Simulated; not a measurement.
**Molecular dynamics, with input and output: CH2Cl2FGa**

- system: CH2Cl2FGa
- method: RKS r2SCAN/6-31G*

The geometry comes from this level: PBE0-D4/def2-TZVP. Figures and captions count atoms from 1; the log counts them from 0 in places.

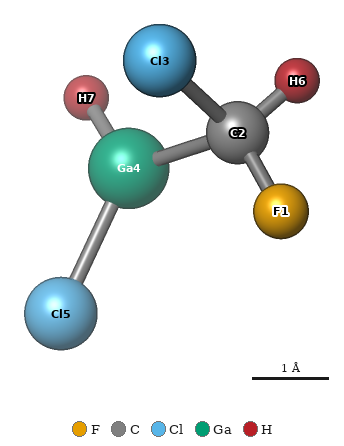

**Figure 1.** The input geometry (ball-and-stick view, seen at a tilt; atoms are numbered from 1 in the order of the input). Sticks mark near contacts. Bond lengths as drawn: Cl–Ga 2.14 Å, C–Cl 1.81 Å, C–F 1.35 Å, C–Ga 1.99 Å, C–H 1.09 Å and Ga–H 1.55 Å.

## Input file
```yaml
crystal:
  periodic: [false, false, false]
  atoms:
    - {symbol: F, position_ang: [-1.238322, -0.559825, 1.348494]}
    - {symbol: C, position_ang: [-0.089251, -0.674812, 0.641362]}
    - {symbol: Cl, position_ang: [1.269269, 0.073160, 1.574151]}
    - {symbol: Ga, position_ang: [0.057195, 0.463622, -0.987088]}
    - {symbol: Cl, position_ang: [-1.249010, 2.153427, -0.999467]}
    - {symbol: H, position_ang: [0.166036, -1.731585, 0.557526]}
    - {symbol: H, position_ang: [1.084064, 0.276002, -2.134979]}
basis:
  gaussian: {orbitals: "6-31G*"}
hamiltonian: {xc: {name: r2SCAN}}
md: {timestep: 2 fs, n_steps: 20, ensemble: nve, temperature: 500, initial_velocities: maxwell_boltzmann, seed: 735}
```

Machine: 4 threads of AMD EPYC, 15 GiB of memory available, shared host.

Run as:
```bash
dft run in.yaml --threads 4 --pin off --events-out ev --progress --plain --max-ram 10444MiB
```

## What the program printed
```
Functional definition: r2SCAN
  name "r2SCAN"
  cite "Furness, Kaplan, Ning, Perdew & Sun, J. Phys. Chem. Lett. 11, 8208 (2020) doi:10.1021/acs.jpclett.0c02405"
  cite "Furness, Kaplan, Ning, Perdew & Sun, J. Phys. Chem. Lett. 11, 9248 (2020) doi:10.1021/acs.jpclett.0c03077"
  parent r2scan
  parameter k0 = 0.174
  parameter k1 = 0.065
  parameter a1 = 4.9479
  exchange = r2scan_x(k0 = k0, k1 = k1, a1 = a1)
  correlation = r2scan_c
1225 factors; their error is unknown
mean field evaluation 1: about -81196.4611 eV, gradient 3.4e1 eV
mean field evaluation 2: about -81194.0821 eV, gradient 5.2e1 eV
mean field evaluation 4: about -81198.4990 eV, gradient 1.5e0 eV
mean field evaluation 8: about -81198.5019 eV, gradient 5.7e-2 eV
mean field evaluation 16: about -81198.4548 eV, gradient 1.7e-4 eV
mean field -81198.45483251 eV, -2983.9881768053 hartree, gradient 1.1e-5 eV, S^2 0.000000; 0 other end points of the search recorded, 0 dependent functions left out
the calculation of the forces begins
reference -81198.45484640 eV, -2983.9881773158 hartree; 41, 41 occupied and 66, 66 virtual orbitals, 1225 factors
md step     0: t =     0.00 fs  T =   500.0 K  F+E_penalty+E_count = -81198.45483251 eV  E_kin = 0.323150 eV  conserved = -81198.13168251 eV  (30 SCF iters)
these checks for a lower state are left out or cut short: starts, cluster_reference, orbital_swaps, neighbouring_geometries, increment
1225 factors; their error is unknown
mean field -81198.43455919 eV, -2983.9874317744 hartree, gradient 1.1e-5 eV, S^2 0.000000; 0 other end points of the search recorded, 0 dependent functions left out
[... from here on the field's lines of each further geometry are left out, up to the last ...]
md step     1: t =     2.00 fs  T =   472.7 K  F+E_penalty+E_count = -81198.43455919 eV  E_kin = 0.305479 eV  conserved = -81198.12908029 eV  (31 SCF iters)
md step     2: t =     4.00 fs  T =   438.0 K  F+E_penalty+E_count = -81198.41276240 eV  E_kin = 0.283107 eV  conserved = -81198.12965491 eV  (32 SCF iters)
md step     3: t =     6.00 fs  T =   406.2 K  F+E_penalty+E_count = -81198.39067022 eV  E_kin = 0.262515 eV  conserved = -81198.12815536 eV  (32 SCF iters)
md step     4: t =     8.00 fs  T =   397.6 K  F+E_penalty+E_count = -81198.38578102 eV  E_kin = 0.256982 eV  conserved = -81198.12879861 eV  (32 SCF iters)
md step     5: t =    10.00 fs  T =   401.4 K  F+E_penalty+E_count = -81198.38949377 eV  E_kin = 0.259444 eV  conserved = -81198.13004958 eV  (31 SCF iters)
md step     6: t =    12.00 fs  T =   400.8 K  F+E_penalty+E_count = -81198.38764403 eV  E_kin = 0.259010 eV  conserved = -81198.12863448 eV  (32 SCF iters)
md step     7: t =    14.00 fs  T =   402.5 K  F+E_penalty+E_count = -81198.39131487 eV  E_kin = 0.260166 eV  conserved = -81198.13114914 eV  (32 SCF iters)
md step     8: t =    16.00 fs  T =   377.5 K  F+E_penalty+E_count = -81198.37361438 eV  E_kin = 0.243996 eV  conserved = -81198.12961826 eV  (32 SCF iters)
md step     9: t =    18.00 fs  T =   345.5 K  F+E_penalty+E_count = -81198.35207762 eV  E_kin = 0.223283 eV  conserved = -81198.12879432 eV  (32 SCF iters)
md step    10: t =    20.00 fs  T =   324.2 K  F+E_penalty+E_count = -81198.33892825 eV  E_kin = 0.209544 eV  conserved = -81198.12938460 eV  (32 SCF iters)
md step    11: t =    22.00 fs  T =   316.2 K  F+E_penalty+E_count = -81198.33183875 eV  E_kin = 0.204329 eV  conserved = -81198.12750939 eV  (32 SCF iters)
md step    12: t =    24.00 fs  T =   334.4 K  F+E_penalty+E_count = -81198.34716904 eV  E_kin = 0.216106 eV  conserved = -81198.13106349 eV  (32 SCF iters)
md step    13: t =    26.00 fs  T =   331.5 K  F+E_penalty+E_count = -81198.34419769 eV  E_kin = 0.214261 eV  conserved = -81198.12993704 eV  (32 SCF iters)
md step    14: t =    28.00 fs  T =   313.8 K  F+E_penalty+E_count = -81198.33211061 eV  E_kin = 0.202787 eV  conserved = -81198.12932330 eV  (32 SCF iters)
md step    15: t =    30.00 fs  T =   291.4 K  F+E_penalty+E_count = -81198.31904006 eV  E_kin = 0.188341 eV  conserved = -81198.13069951 eV  (32 SCF iters)
md step    16: t =    32.00 fs  T =   253.0 K  F+E_penalty+E_count = -81198.29161329 eV  E_kin = 0.163526 eV  conserved = -81198.12808744 eV  (32 SCF iters)
md step    17: t =    34.00 fs  T =   229.9 K  F+E_penalty+E_count = -81198.27811638 eV  E_kin = 0.148554 eV  conserved = -81198.12956231 eV  (33 SCF iters)
md step    18: t =    36.00 fs  T =   214.1 K  F+E_penalty+E_count = -81198.26678525 eV  E_kin = 0.138370 eV  conserved = -81198.12841487 eV  (31 SCF iters)
md step    19: t =    38.00 fs  T =   217.8 K  F+E_penalty+E_count = -81198.26915548 eV  E_kin = 0.140795 eV  conserved = -81198.12836093 eV  (32 SCF iters)
the calculation of the forces begins
reference -81198.28403637 eV, -2983.9819001627 hartree; 41, 41 occupied and 66, 66 virtual orbitals, 1225 factors
1225 factors; their error is unknown
mean field evaluation 192: about -81198.2840 eV, gradient 4.9e-2 eV
mean field -81198.28402246 eV, -2983.9818996517 hartree, gradient 1.5e-5 eV, S^2 0.000000; 1 other end points of the search recorded, 0 dependent functions left out
the calculation of the forces begins
reference -81198.28403637 eV, -2983.9819001627 hartree; 41, 41 occupied and 66, 66 virtual orbitals, 1225 factors
md step    20: t =    40.00 fs  T =   236.7 K  F+E_penalty+E_count = -81198.28402246 eV  E_kin = 0.152987 eV  conserved = -81198.13103500 eV  (31 SCF iters)
```

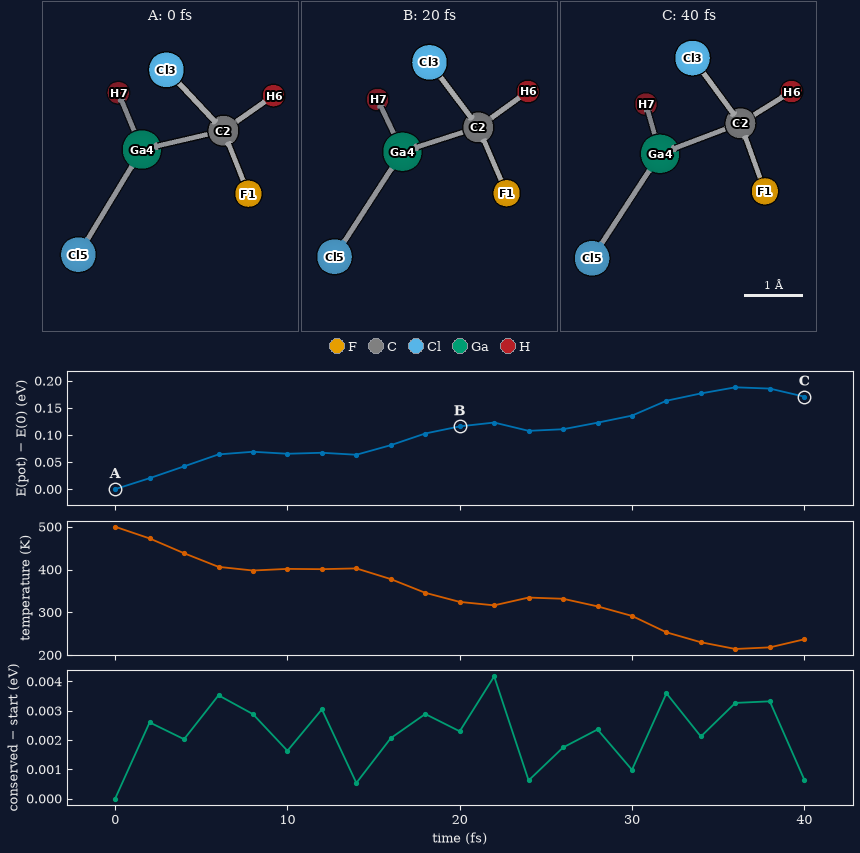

**Figure 2.** Frames of the molecular dynamics (ball-and-stick, seen at a tilt) above the curves, on which the letters mark them. The trajectory kept here has 21 frames over 40 fs. The temperature starts at 500 K, ranges from 214 to 500 K and averages 278 K over the second half. The potential energy ends 0.171 eV above its first value. The conserved quantity stays within 0.0042 eV. After an unweighted best fit of the last frame on the first, the root-mean-square displacement is 0.18 Å, and Cl3 has moved furthest (0.33 Å).

```
Total energy: -81198.28403637 eV, -2983.9819001627 hartree
Atom 0 at    -1.185400    -0.557588     1.263248 Å, force     0.214734    -0.131422     0.511728 eV/Å
Atom 1 at     0.042956    -0.679676     0.671723 Å, force    -0.083507     0.854409    -0.281493 eV/Å
Atom 2 at     1.419819    -0.055957     1.785296 Å, force    -0.817936    -0.297415    -0.564313 eV/Å
Atom 3 at    -0.021974     0.499563    -0.989381 Å, force     0.408558    -0.334953     0.126417 eV/Å
Atom 4 at    -1.312054     2.215289    -1.166160 Å, force     0.075137    -0.214193     0.238457 eV/Å
Atom 5 at     0.246826    -1.745000     0.514125 Å, force     0.143690     0.081604     0.061009 eV/Å
Atom 6 at     0.829110     0.184459    -2.251336 Å, force     0.059326     0.041971    -0.091804 eV/Å
Dipole moment:     0.141486    -0.451136    -0.265470 e Å
```

## Trajectory as extended XYZ (Å, eV, eV/Å), 21 frames, from step=0 to step=20
```
7
Properties=species:S:1:pos:R:3:forces:R:3 step=0 time_fs=0.0 energy=-81198.45483 temperature=500.0
F    -1.2383   -0.5598    1.3485   -0.2942   0.0469   0.1613
C    -0.0893   -0.6748    0.6414   -0.1548  -0.1010  -0.4004
Cl    1.2693    0.0732    1.5742    0.4101   0.2550   0.2577
Ga    0.0572    0.4636   -0.9871    0.0921  -0.1932   0.0193
Cl   -1.2490    2.1534   -0.9995   -0.0796   0.1134   0.0115
H     0.1660   -1.7316    0.5575    0.0226  -0.1544  -0.0505
H     1.0841    0.2760   -2.1350    0.0039   0.0332   0.0011
7
Properties=species:S:1:pos:R:3:forces:R:3 step=1 time_fs=2.0 energy=-81198.43456 temperature=472.7
F    -1.2350   -0.5606    1.3364   -0.4397   0.0365   0.4055
C    -0.0786   -0.6645    0.6517   -0.1658   0.3249  -0.8560
Cl    1.2777    0.0657    1.5840    0.3951   0.1817   0.3333
Ga    0.0522    0.4630   -0.9853   -0.0592  -0.0468   0.1937
Cl   -1.2523    2.1578   -1.0087   -0.0796   0.0953   0.0128
H     0.1609   -1.7065    0.5076    0.1759  -0.5790   0.1121
H     1.0660    0.2891   -2.1248    0.1733  -0.0126  -0.2013
7
Properties=species:S:1:pos:R:3:forces:R:3 step=2 time_fs=4.0 energy=-81198.41276 temperature=438.0
F    -1.2326   -0.5613    1.3251   -0.5033   0.0279   0.5753
C    -0.0685   -0.6532    0.6593   -0.0327  -0.1343  -1.2650
Cl    1.2865    0.0585    1.5942    0.3600   0.1175   0.3853
Ga    0.0471    0.4624   -0.9835   -0.1077   0.1037   0.2330
Cl   -1.2556    2.1623   -1.0178   -0.0772   0.0712   0.0138
H     0.1624   -1.7035    0.4620    0.1224  -0.1416   0.3444
H     1.0545    0.3018   -2.1223    0.2385  -0.0444  -0.2869
7
Properties=species:S:1:pos:R:3:forces:R:3 step=3 time_fs=6.0 energy=-81198.39067 temperature=406.2
F    -1.2312   -0.5619    1.3150   -0.4599   0.0272   0.6433
C    -0.0585   -0.6423    0.6629    0.0454  -0.7163  -1.4880
Cl    1.2958    0.0514    1.6049    0.3030   0.0751   0.4022
Ga    0.0420    0.4619   -0.9815   -0.0060   0.2436   0.0713
Cl   -1.2590    2.1669   -1.0270   -0.0686   0.0373   0.0167
H     0.1687   -1.7060    0.4296    0.0368   0.3873   0.5493
H     1.0522    0.3127   -2.1309    0.1492  -0.0543  -0.1947
7
Properties=species:S:1:pos:R:3:forces:R:3 step=4 time_fs=8.0 energy=-81198.38578 temperature=397.6
F    -1.2308   -0.5625    1.3063   -0.3198   0.0366   0.6084
C    -0.0483   -0.6337    0.6617   -0.0611  -0.7387  -1.3386
Cl    1.3054    0.0444    1.6160    0.2236   0.0585   0.3728
Ga    0.0369    0.4615   -0.9795    0.1815   0.3795  -0.2252
Cl   -1.2625    2.1715   -1.0362   -0.0514  -0.0081   0.0239
H     0.1764   -1.6937    0.4182    0.0568   0.3223   0.5545
H     1.0556    0.3216   -2.1468   -0.0297  -0.0502   0.0041
7
Properties=species:S:1:pos:R:3:forces:R:3 step=5 time_fs=10.0 energy=-81198.38949 temperature=401.4
F    -1.2310   -0.5630    1.2987   -0.1164   0.0553   0.4961
C    -0.0383   -0.6275    0.6561   -0.3106  -0.2424  -0.8461
Cl    1.3152    0.0374    1.6274    0.1274   0.0712   0.3029
Ga    0.0318    0.4613   -0.9776    0.3483   0.5155  -0.5299
Cl   -1.2661    2.1761   -1.0453   -0.0266  -0.0632   0.0369
H     0.1862   -1.6690    0.4281    0.1661  -0.2906   0.3560
H     1.0578    0.3285   -2.1627   -0.1881  -0.0457   0.1842
7
Properties=species:S:1:pos:R:3:forces:R:3 step=6 time_fs=12.0 energy=-81198.38764 temperature=400.8
F    -1.2314   -0.5634    1.2922    0.1117   0.0815   0.3454
C    -0.0294   -0.6220    0.6479   -0.5106   0.0032  -0.2660
Cl    1.3251    0.0305    1.6393    0.0242   0.1158   0.2126
Ga    0.0270    0.4614   -0.9760    0.4259   0.6433  -0.7488
Cl   -1.2696    2.1807   -1.0544    0.0012  -0.1232   0.0555
H     0.2024   -1.6555    0.4515    0.2003  -0.6711   0.1422
H     1.0528    0.3337   -2.1714   -0.2527  -0.0496   0.2592
7
Properties=species:S:1:pos:R:3:forces:R:3 step=7 time_fs=14.0 energy=-81198.39132 temperature=402.5
F    -1.2316   -0.5636    1.2863    0.3253   0.1124   0.1955
C    -0.0221   -0.6166    0.6388   -0.4801  -0.6501   0.2158
Cl    1.3351    0.0238    1.6513   -0.0790   0.1827   0.1172
Ga    0.0224    0.4618   -0.9748    0.3940   0.7562  -0.8390
Cl   -1.2732    2.1851   -1.0634    0.0275  -0.1814   0.0778
H     0.2263   -1.6676    0.4804    0.0117  -0.1560   0.0349
H     1.0382    0.3370   -2.1703   -0.1993  -0.0639   0.1978
7
Properties=species:S:1:pos:R:3:forces:R:3 step=8 time_fs=16.0 energy=-81198.37361 temperature=377.5
F    -1.2312   -0.5636    1.2809    0.4859   0.1357   0.0770
C    -0.0163   -0.6132    0.6304   -0.3617  -1.3847   0.6693
Cl    1.3450    0.0172    1.6635   -0.1804   0.2455   0.0169
Ga    0.0180    0.4627   -0.9741    0.2691   0.8465  -0.7917
Cl   -1.2768    2.1893   -1.0723    0.0505  -0.2330   0.1022
H     0.2506   -1.6857    0.5107   -0.2175   0.4748  -0.0897
H     1.0160    0.3378   -2.1615   -0.0459  -0.0849   0.0160
7
Properties=species:S:1:pos:R:3:forces:R:3 step=9 time_fs=18.0 energy=-81198.35208 temperature=345.5
F    -1.2297   -0.5633    1.2756    0.5619   0.1394   0.0147
C    -0.0117   -0.6143    0.6241   -0.3356  -1.3808   1.0505
Cl    1.3547    0.0109    1.6757   -0.2753   0.2809  -0.0848
Ga    0.0138    0.4640   -0.9738    0.1159   0.8967  -0.6502
Cl   -1.2803    2.1933   -1.0811    0.0705  -0.2754   0.1265
H     0.2666   -1.6856    0.5375   -0.2751   0.4435  -0.2505
H     0.9919    0.3354   -2.1522    0.1378  -0.1043  -0.2063
7
Properties=species:S:1:pos:R:3:forces:R:3 step=10 time_fs=20.0 energy=-81198.33893 temperature=324.2
F    -1.2271   -0.5627    1.2703    0.5484   0.1191   0.0213
C    -0.0081   -0.6198    0.6212   -0.4184  -0.6098   1.2470
Cl    1.3641    0.0049    1.6878   -0.3667   0.2732  -0.1826
Ga    0.0096    0.4658   -0.9739    0.0419   0.8860  -0.5308
Cl   -1.2837    2.1969   -1.0898    0.0876  -0.3065   0.1476
H     0.2720   -1.6686    0.5547   -0.1310  -0.2520  -0.3713
H     0.9732    0.3290   -2.1507    0.2382  -0.1101  -0.3312
7
Properties=species:S:1:pos:R:3:forces:R:3 step=11 time_fs=22.0 energy=-81198.33184 temperature=316.2
F    -1.2234   -0.5619    1.2651    0.4625   0.0813   0.0966
C    -0.0059   -0.6273    0.6223   -0.4008   0.0750   1.2055
Cl    1.3731   -0.0008    1.6997   -0.4663   0.2152  -0.2747
Ga    0.0055    0.4682   -0.9742    0.1193   0.8089  -0.5393
Cl   -1.2870    2.2003   -1.0984    0.1003  -0.3247   0.1631
H     0.2724   -1.6612    0.5577    0.0035  -0.7626  -0.3894
H     0.9636    0.3184   -2.1620    0.1815  -0.0930  -0.2618
7
Properties=species:S:1:pos:R:3:forces:R:3 step=12 time_fs=24.0 energy=-81198.34717 temperature=334.4
F    -1.2188   -0.5609    1.2601    0.3179   0.0362   0.2350
C    -0.0050   -0.6345    0.6273   -0.0642  -0.2077   0.9191
Cl    1.3816   -0.0062    1.7113   -0.5769   0.1150  -0.3573
Ga    0.0014    0.4709   -0.9749    0.3058   0.6795  -0.6477
Cl   -1.2902    2.2032   -1.1067    0.1067  -0.3291   0.1722
H     0.2730   -1.6830    0.5458   -0.1027  -0.2372  -0.2738
H     0.9609    0.3042   -2.1832    0.0133  -0.0567  -0.0475
7
Properties=species:S:1:pos:R:3:forces:R:3 step=13 time_fs=26.0 energy=-81198.34420 temperature=331.5
F    -1.2135   -0.5599    1.2555    0.1242  -0.0135   0.4198
C    -0.0043   -0.6425    0.6353    0.3437  -0.6493   0.4587
Cl    1.3895   -0.0116    1.7225   -0.6857  -0.0128  -0.4283
Ga   -0.0025    0.4741   -0.9759    0.4929   0.5171  -0.7266
Cl   -1.2933    2.2058   -1.1149    0.1071  -0.3225   0.1778
H     0.2697   -1.7139    0.5234   -0.2298   0.4950  -0.0710
H     0.9587    0.2879   -2.2063   -0.1525  -0.0140   0.1696
7
Properties=species:S:1:pos:R:3:forces:R:3 step=14 time_fs=28.0 energy=-81198.33211 temperature=313.8
F    -1.2080   -0.5589    1.2518   -0.0954  -0.0643   0.6201
C    -0.0025   -0.6524    0.6447    0.5639  -0.4029  -0.0245
Cl    1.3966   -0.0169    1.7332   -0.7772  -0.1509  -0.4875
Ga   -0.0061    0.4775   -0.9774    0.6003   0.3459  -0.6803
Cl   -1.2963    2.2081   -1.1228    0.1034  -0.3090   0.1828
H     0.2575   -1.7258    0.4983   -0.1623   0.5603   0.1112
H     0.9507    0.2710   -2.2229   -0.2326   0.0209   0.2782
7
Properties=species:S:1:pos:R:3:forces:R:3 step=15 time_fs=30.0 energy=-81198.31904 temperature=291.4
F    -1.2026   -0.5580    1.2494   -0.2890  -0.1079   0.7942
C     0.0011   -0.6637    0.6540    0.5609   0.5237  -0.3752
Cl    1.4028   -0.0224    1.7434   -0.8458  -0.2822  -0.5366
Ga   -0.0094    0.4811   -0.9792    0.6017   0.1909  -0.4941
Cl   -1.2992    2.2100   -1.1306    0.0972  -0.2918   0.1891
H     0.2391   -1.7163    0.4775    0.0763  -0.0696   0.1840
H     0.9338    0.2549   -2.2288   -0.2014   0.0370   0.2387
7
Properties=species:S:1:pos:R:3:forces:R:3 step=16 time_fs=32.0 energy=-81198.29161 temperature=253.0
F    -1.1979   -0.5573    1.2486   -0.3948  -0.1374   0.9044
C     0.0066   -0.6733    0.6622    0.4833   1.3333  -0.5861
Cl    1.4082   -0.0282    1.7531   -0.8912  -0.3851  -0.5720
Ga   -0.0124    0.4848   -0.9812    0.5117   0.0663  -0.2096
Cl   -1.3019    2.2116   -1.1382    0.0896  -0.2734   0.1970
H     0.2237   -1.7094    0.4637    0.2789  -0.6323   0.1946
H     0.9092    0.2403   -2.2256   -0.0774   0.0286   0.0717
7
Properties=species:S:1:pos:R:3:forces:R:3 step=17 time_fs=34.0 energy=-81198.27812 temperature=229.9
F    -1.1939   -0.5569    1.2496   -0.3770  -0.1508   0.9285
C     0.0135   -0.6787    0.6684    0.4929   1.1083  -0.7924
Cl    1.4126   -0.0345    1.7621   -0.9111  -0.4378  -0.5863
Ga   -0.0151    0.4886   -0.9834    0.3816  -0.0301   0.0904
Cl   -1.3046    2.2130   -1.1455    0.0817  -0.2552   0.2064
H     0.2189   -1.7268    0.4573    0.2505  -0.2361   0.2997
H     0.8816    0.2267   -2.2196    0.0813   0.0017  -0.1464
7
Properties=species:S:1:pos:R:3:forces:R:3 step=18 time_fs=36.0 energy=-81198.26678 temperature=214.1
F    -1.1908   -0.5568    1.2525   -0.2384  -0.1530   0.8584
C     0.0221   -0.6804    0.6721    0.4572   0.4842  -0.8742
Cl    1.4160   -0.0412    1.7705   -0.9053  -0.4367  -0.5855
Ga   -0.0175    0.4923   -0.9856    0.2923  -0.1177   0.2880
Cl   -1.3072    2.2140   -1.1526    0.0761  -0.2391   0.2169
H     0.2237   -1.7532    0.4625    0.1315   0.4815   0.3894
H     0.8571    0.2132   -2.2193    0.1866  -0.0192  -0.2931
7
Properties=species:S:1:pos:R:3:forces:R:3 step=19 time_fs=38.0 energy=-81198.26916 temperature=217.8
F    -1.1881   -0.5571    1.2572   -0.0226  -0.1461   0.7082
C     0.0321   -0.6806    0.6730    0.2539   0.3568  -0.6822
Cl    1.4184   -0.0483    1.7782   -0.8745  -0.3884  -0.5789
Ga   -0.0198    0.4960   -0.9876    0.3065  -0.2187   0.2922
Cl   -1.3096    2.2148   -1.1595    0.0743  -0.2258   0.2278
H     0.2336   -1.7611    0.4825    0.0894   0.6284   0.3024
H     0.8398    0.1989   -2.2302    0.1730  -0.0063  -0.2694
7
Properties=species:S:1:pos:R:3:forces:R:3 step=20 time_fs=40.0 energy=-81198.28402 temperature=236.7
F    -1.1854   -0.5576    1.2632    0.2147  -0.1314   0.5117
C     0.0430   -0.6797    0.6717   -0.0835   0.8544  -0.2815
Cl    1.4198   -0.0560    1.7853   -0.8179  -0.2974  -0.5643
Ga   -0.0220    0.4996   -0.9894    0.4086  -0.3350   0.1264
Cl   -1.3121    2.2153   -1.1662    0.0751  -0.2142   0.2385
H     0.2468   -1.7450    0.5141    0.1437   0.0816   0.0610
H     0.8291    0.1845   -2.2513    0.0593   0.0420  -0.0918
```

## Key numbers

```csv
quantity,value
outcome,finished
mean temperature over the second half,278 K
trajectory,"20 steps, 40 fs"
ensemble,nve
temperature in the input,500 K
time step,2 fs
potential energy (last step),−81198.2840 eV
SCF solution under orbital rotations (last step),stable
largest force (length of the vector) (last step),1.037 eV/Å
dipole moment (last step),2.60 D
wall time,18 s (CPU time 65 s)
peak memory,0.2 GiB
```

## Remarks

So short a trajectory is not equilibrated.
